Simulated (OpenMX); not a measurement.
Input file:

```
System.CurrrentDirectory             ./
System.Name                          HfSc
DATA.PATH                            ./DFT_DATA13
level.of.stdout                      1
level.of.fileout                     1
Species.Number                       2
<Definition.of.Atomic.Species
  Hf  Hf7.0-s3p2d2           Hf_PBE13
  Sc  Sc7.0-s2p2d1           Sc_PBE13
Definition.of.Atomic.Species>

Atoms.Number                         2
Atoms.SpeciesAndCoordinates.Unit     AU
<Atoms.SpeciesAndCoordinates
    1  Hf    3.0123212427    1.6254868757    4.5485518613   6.000  6.000
    2  Sc    0.0242192898    3.5023657450    0.0125969009   5.500  5.500
Atoms.SpeciesAndCoordinates>

Atoms.UnitVectors.Unit               AU
<Atoms.UnitVectors
     6.1229401668    0.0000000000    0.0000000000
    -3.0614700834    5.3026217303    0.0000000000
     0.0000000000    0.0000000000    9.6454065006
Atoms.UnitVectors>

scf.XcType                           GGA-PBE
scf.SpinPolarization                 off
scf.ElectronicTemperature            580.226
scf.energycutoff                     400.0
scf.maxIter                          100
scf.EigenvalueSolver                 band
scf.Kgrid                            7 7 5
scf.Mixing.Type                      rmm-diisk
scf.Init.Mixing.Weight               0.05
scf.Min.Mixing.Weight                0.001
scf.Max.Mixing.Weight                0.3
scf.Mixing.History                   3
scf.Mixing.StartPulay                3
scf.criterion                        1.0e-8
MD.Type                              nomd
```

Launched as:

```sh
openmx HfSc.dat -nt 8 > HfSc.std
```

Below, planes, directions and counts refer to the conventional cell (a = 3.24 Å, b = 3.24 Å, c = 5.10 Å, α = 90.00°, β = 90.00°, γ = 120.00°).

Space group P1; a structure from a database of computed crystals, not necessarily the ambient phase; changed on purpose from its base cell (scf.Mixing.History and scf.Mixing.StartPulay = 3 3; atoms moved at random by about 0.15 A); not relaxed (largest force 0.7 eV/Å).

These are results of Kohn-Sham DFT of a periodic cell, PBE, OpenMX 2013 PBE set (OpenMX), not measurements.

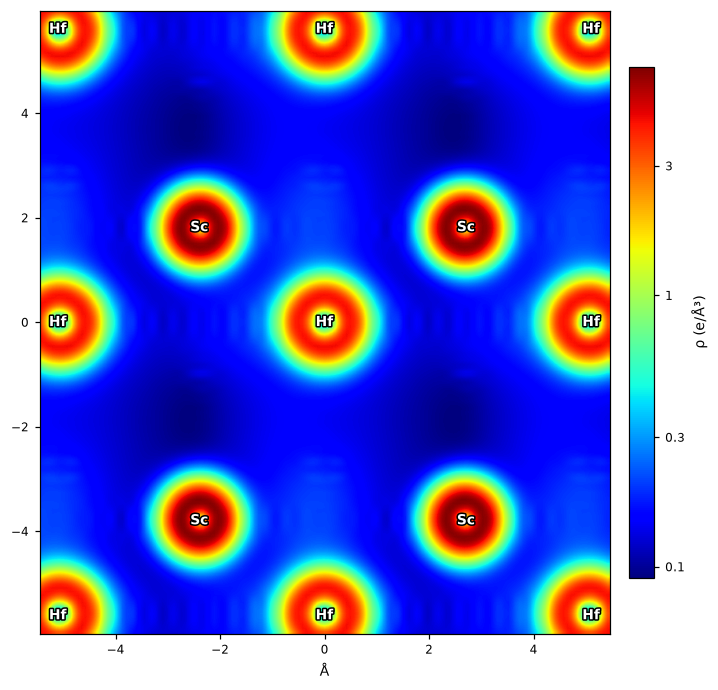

HfSc. Valence electron density on the (110) plane of the conventional cell.

In a pseudopotential calculation such maps are meaningful between the atoms, not at the nuclei.

> Read the bonding off the picture.

- The section cuts through Hf and Sc sites.
- Hf–Sc (3.01 Å): ρ at the midpoint is about 0.18 e/Å³.
- Hf–Sc (3.26 Å): ρ is about 0.13 e/Å³ halfway.
- Between the atoms the lowest density in this plane is 0.09 e/Å³.

The OpenMX run behind this (2 atoms in its input) needed 22 s on 8 threads of Arm Neoverse N1.
